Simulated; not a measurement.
# CH₆O₄Si: reading failed and doubtful runs

3 inputs were typed for CH₆O₄Si. Each is run as it stands; the log then has to tell whether the result can be used.

Computed with an electronic-structure code, Gaussian basis. Level: the settings change from run to run.

## Step 1: The molecule

An earlier PBE0-D4 in a triple-zeta def2 set relaxation fixed the geometry.

SMILES `CO[Si](O)(O)O`, 12 atoms, charge 0, spin multiplicity 1.

Atoms are counted from 1 here; the program's logs count them from 0.

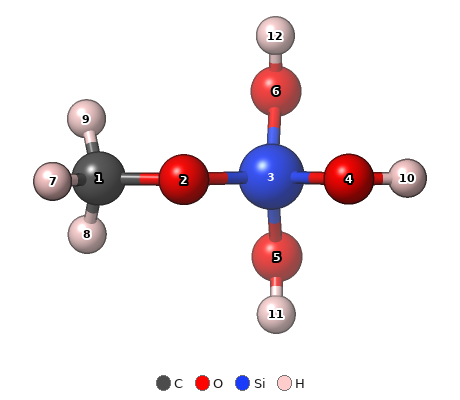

The geometry (carbon dark grey, oxygen red, silicon blue, hydrogen pink); atoms are numbered from 1 in the order of the file.

Coordinates:

```xyz
12

C    -0.3357   -1.3564    1.2784
O     0.5966   -0.7231    0.4318
Si    0.2275    0.5331   -0.5316
O     1.6551    0.8495   -1.2570
O    -0.9743    0.1993   -1.5847
O    -0.3803    1.8090    0.2852
H     0.1762   -2.1651    1.8020
H    -1.1708   -1.7795    0.7102
H    -0.7417   -0.6601    2.0196
H     1.6587    1.5720   -1.8861
H    -0.8200   -0.5274   -2.1891
H     0.1858    2.1933    0.9554
```

## Step 2: Input 1

Contents of in.yaml:

```yaml
crystal:
  periodic: [false, false, false]
  atoms:
    - {symbol: C, position_ang: [-0.522471, -1.196685, 1.375180]}
    - {symbol: O, position_ang: [0.641901, -0.772685, 0.377842]}
    - {symbol: Si, position_ang: [0.222090, 0.552246, -0.483771]}
    - {symbol: O, position_ang: [1.532095, 0.833835, -1.271887]}
    - {symbol: O, position_ang: [-0.962925, 0.130667, -1.459872]}
    - {symbol: O, position_ang: [-0.356096, 1.741949, 0.209584]}
    - {symbol: H, position_ang: [0.151486, -2.121231, 1.879139]}
    - {symbol: H, position_ang: [-1.155662, -1.709368, 0.719779]}
    - {symbol: H, position_ang: [-0.723325, -0.505222, 1.850164]}
    - {symbol: H, position_ang: [1.677153, 1.530340, -1.914657]}
    - {symbol: H, position_ang: [-0.982451, -0.574149, -2.085012]}
    - {symbol: H, position_ang: [0.098304, 2.318720, 0.982571]}
basis:
  gaussian: {orbitals: def2-SVPD}
magnetization: {spin_polarized: true, initial_magnetization: 2}
hamiltonian: {xc: {name: RPBE}}
relax: {f_tol: 0.0001, max_steps: 1}
```

The run is started by

```console
> dft run in.yaml --threads 4 --pin off --events-out ev --progress --plain --max-ram 10444MiB
```

The program printed:

```text
Functional definition: RPBE
  name "RPBE"
  cite "Hammer, Hansen & Nørskov, Phys. Rev. B 59, 7413 (1999) doi:10.1103/PhysRevB.59.7413"
  cite "Perdew, Burke & Ernzerhof, Phys. Rev. Lett. 77, 3865 (1996) doi:10.1103/PhysRevLett.77.3865"
  parameter kappa = 0.804
  parameter beta = 0.06672455060314922
  exchange = rpbe_x(kappa = kappa, mu = beta*pi^2/3)
  correlation = pbe_c(beta = beta)
1521 factors; their error is unknown
mean field evaluation 1: about -17163.1723 eV, gradient 7.6e1 eV
mean field evaluation 2: about -17093.6235 eV, gradient 1.5e2 eV
mean field evaluation 4: about -17174.2076 eV, gradient 4.4e1 eV
mean field evaluation 8: about -17185.6538 eV, gradient 2.4e0 eV
mean field evaluation 16: about -17185.6319 eV, gradient 1.3e-1 eV
mean field evaluation 32: about -17185.6320 eV, gradient 2.6e-5 eV
mean field evaluation 64: about -17185.4657 eV, gradient 3.3e0 eV
mean field evaluation 96: about -17185.1540 eV, gradient 1.9e0 eV
mean field -17185.63201162 eV, -631.5603275873 hartree, gradient 2.6e-5 eV, S^2 2.002930; 8 other end points of the search recorded, 0 dependent functions left out
the calculation of the forces begins
reference -17185.63206783 eV, -631.5603296531 hartree; 30, 28 occupied and 154, 156 virtual orbitals, 1521 factors
relax step   1: F+E_penalty+E_count = -17185.63201162 eV  Δ(F+E_penalty+E_count) = +0.000e0 eV  max|allowed force component| = 1.532e1 eV/Å  Δτ_max = 0.0000 Å  (332 SCF iters, accepted)
Error: geometry relaxation did not converge after 1 steps: max|allowed force component| = 1.53e1 eV/Å (threshold 1.0e-4). Raise `relax.max_steps` over both its present limit and 1, loosen `relax.f_tol`, or start from a geometry closer to equilibrium. Where this run's directory can be resumed (`checkpoint.write`), a resume goes on for up to `relax.max_steps` more
```

Run time: 15 s. Hardware: 4 threads of Arm Neoverse V2, shared host.

What is wrong: It stopped unconverged. The relaxation is allowed too few steps for its threshold. The start was also shaken off the relaxed geometry, so there is far to go. It also asks for charge 0 and multiplicity 3, another species or state than the molecule above. Fix: raise relax.max_steps, and set charge and spin to those of the species named.

## Step 3: Input 2

Contents of in.yaml:

```yaml
crystal:
  periodic: [false, false, false]
  atoms:
    - {symbol: C, position_ang: [-0.773849, -2.802509, 2.649459]}
    - {symbol: O, position_ang: [1.083807, -1.577002, 1.029730]}
    - {symbol: Si, position_ang: [0.294897, 1.354897, -1.138412]}
    - {symbol: O, position_ang: [3.806642, 1.809995, -2.646899]}
    - {symbol: O, position_ang: [-2.306224, 0.332797, -3.629378]}
    - {symbol: O, position_ang: [-0.652159, 4.113651, 0.449002]}
    - {symbol: H, position_ang: [0.848910, -4.709022, 4.354692]}
    - {symbol: H, position_ang: [-2.830440, -3.826826, 1.396891]}
    - {symbol: H, position_ang: [-2.059927, -1.269971, 4.379579]}
    - {symbol: H, position_ang: [3.447020, 3.319198, -4.052044]}
    - {symbol: H, position_ang: [-1.854095, -1.249893, -4.957707]}
    - {symbol: H, position_ang: [0.499352, 4.633466, 2.192615]}
basis:
  gaussian: {orbitals: def2-mTZVPP}
hamiltonian: {xc: {name: CAM-B3LYP}, dispersion: d3bjatm}
scf: {lower_state_search: full}
output: {forces: true}
```

The command is unchanged.

The program printed (excerpt; [...] marks lines left out):

```text
Functional definition: CAM-B3LYP
  name "CAM-B3LYP"
  cite "Yanai, Tew & Handy, Chem. Phys. Lett. 393, 51 (2004) doi:10.1016/j.cplett.2004.06.011"
  cite "Iikura, Tsuneda, Yanai & Hirao, J. Chem. Phys. 115, 3540 (2001) doi:10.1063/1.1383587"
  cite "Becke, Phys. Rev. A 38, 3098 (1988) doi:10.1103/PhysRevA.38.3098"
  cite "Lee, Yang & Parr, Phys. Rev. B 37, 785 (1988) doi:10.1103/PhysRevB.37.785"
  cite "Vosko, Wilk & Nusair, Can. J. Phys. 58, 1200 (1980) doi:10.1139/p80-159"
[...]
  # Exact exchange under (alpha + beta erf(omega r))/r, Becke's under what is left of 1/r.
[...]
1380 factors; their error is unknown
498 factors; integrals over basis functions are off by at most 5.3e-5 eV
[...]
mean field -17143.87695784 eV, -630.0258576635 hartree, gradient 2.7e-6 eV, S^2 0.000000; 14 other end points of the search recorded, 0 dependent functions left out
[...]
Atom 2 at     0.294897     1.354897    -1.138412 Å, force    -0.197297     0.975082     0.298326 eV/Å
Atom 3 at     3.806642     1.809995    -2.646899 Å, force    -1.408958     2.507804    -2.102641 eV/Å
Atom 4 at    -2.306224     0.332797    -3.629378 Å, force     1.320964    -2.366693    -1.599455 eV/Å
Atom 5 at    -0.652159     4.113651     0.449002 Å, force     2.189077    -0.651211     1.800458 eV/Å
Atom 6 at     0.848910    -4.709022     4.354692 Å, force    -0.422073     0.564038    -0.526840 eV/Å
Atom 7 at    -2.830440    -3.826826     1.396891 Å, force     1.704936     0.818218     0.999012 eV/Å
Atom 8 at    -2.059927    -1.269971     4.379579 Å, force     1.062245    -1.232238    -1.385814 eV/Å
Atom 9 at     3.447020     3.319198    -4.052044 Å, force     0.598116    -2.632146     2.466038 eV/Å
Atom 10 at    -1.854095    -1.249893    -4.957707 Å, force    -0.678894     2.668955     2.288522 eV/Å
Atom 11 at     0.499352     4.633466     2.192615 Å, force    -1.732628    -0.958425    -2.799113 eV/Å
Dipole moment:    -0.318237    -0.755222     0.646347 e Å
```

It took 42 s on 4 threads of Arm Neoverse V2, shared host; peak memory 0.66 GiB.

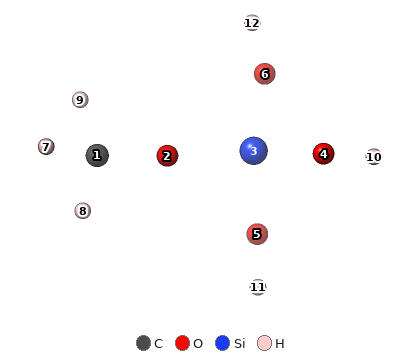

The geometry of this input.

What is wrong: It ended without an error, which proves nothing about the input. The geometry is stretched to more than twice its size. The shortest distance is 2.09 Å (O4–H10), against 0.96 Å in the relaxed molecule. Its coordinates are also moved off the relaxed structure. Its energy is no property of the relaxed molecule. To mend it, use the relaxed coordinates.

## Step 4: Input 3

Contents of in.yaml:

```yaml
crystal:
  periodic: [false, false, false]
  atoms:
    - {symbol: C, position_ang: [-0.335735, -1.356386, 1.278398]}
    - {symbol: O, position_ang: [0.596607, -0.723069, 0.431785]}
    - {symbol: Si, position_ang: [0.227491, 0.533105, -0.531645]}
    - {symbol: O, position_ang: [1.655126, 0.849532, -1.257040]}
    - {symbol: O, position_ang: [-0.974345, 0.199323, -1.584718]}
    - {symbol: O, position_ang: [-0.380311, 1.809039, 0.285226]}
    - {symbol: H, position_ang: [0.176217, -2.165148, 1.802048]}
    - {symbol: H, position_ang: [-1.170789, -1.779510, 0.710220]}
    - {symbol: H, position_ang: [-0.741677, -0.660054, 2.019619]}
    - {symbol: H, position_ang: [1.658686, 1.571984, -1.886056]}
    - {symbol: H, position_ang: [-0.819968, -0.527373, -2.189104]}
    - {symbol: H, position_ang: [0.185797, 2.193258, 0.955367]}
basis:
  gaussian: {orbitals: ANO-RCC-VTZP}
total_charge: -1
magnetization: {spin_polarized: true, initial_magnetization: 1}
hamiltonian: {xc: {name: HF}}
correlation: {method: mp2, frozen_orbitals: {C: 9}}
```

Launched as before.

The program printed:

```text
Functional definition: HF
  name "HF"
  cite "Fock, Z. Phys. 61, 126 (1930) doi:10.1007/BF01340294"
  parent pbe
  exchange = exact_x
  correlation = 0
Error: "frozen_orbitals" has no count for O
```

It took 0.05 s on 4 threads of Arm Neoverse V2, shared host.

Diagnosis: The program refused the input. Frozen orbitals are typed for one element alone, and the program wants a count for each. It also asks for charge -1 and multiplicity 2, another species or state than the molecule above. Fix: leave frozen_orbitals out, or give every element a count that its core really has, and set charge and spin to those of the species named.

## Step 5: Summary

```tsv
input	level	ended	cause	time
1	RPBE/def2-SVPD	not converged	the relaxation is allowed too few steps for its threshold	15 s
2	CAM-B3LYP/def2-mTZVPP	converged	the geometry is stretched to more than twice its size	42 s
3	MP2/ANO-RCC-VTZP	refused	frozen orbitals are typed for one element alone, and the program wants a count for each	0.05 s
```

In words: 1 not converged, 1 converged, 1 refused. A refusal costs next to no computing time. The dangerous case is the input that converges on a wrong geometry, charge, spin, basis or grid: often only a look at the input shows it.
